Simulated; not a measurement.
# How the atoms sit in H₂

H₂, tetragonal, space group I4/mmm (No. 139); a = 3.508 Å and c = 4.373 Å. The picture shows the structure after relaxing cell and atoms with PBEsol.

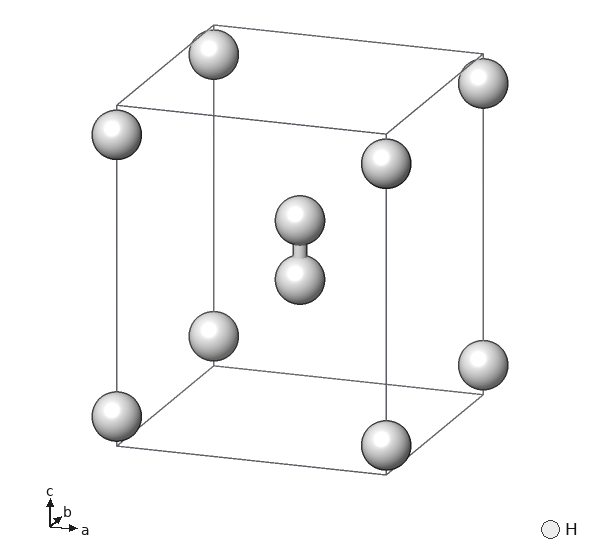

An atom on a face belongs half to this cell, one on an edge a quarter and one at a corner an eighth, since the neighbouring cells share it. That gives:

| element | place | drawn | share of each | atoms |
| --- | --- | --- | --- | --- |
| H | on an edge | 8 | 1/4 | 2 |
| H | inside | 2 | 1 | 2 |

So the cell holds 4 H.

Its volume is 53.81 Å³ and the atoms in it weigh 4.03 u, so the density is 4.03 × 1.6605 / 53.81 = 0.12 g/cm³.

Whether H₂ takes this structure at room conditions isn't tested here.

The run (cell relaxation, PBEsol, H, 2 atoms, k-mesh 10×10×10, cutoff 420 eV) took 9.6 s on 2 threads of Arm Neoverse N1, shared host.
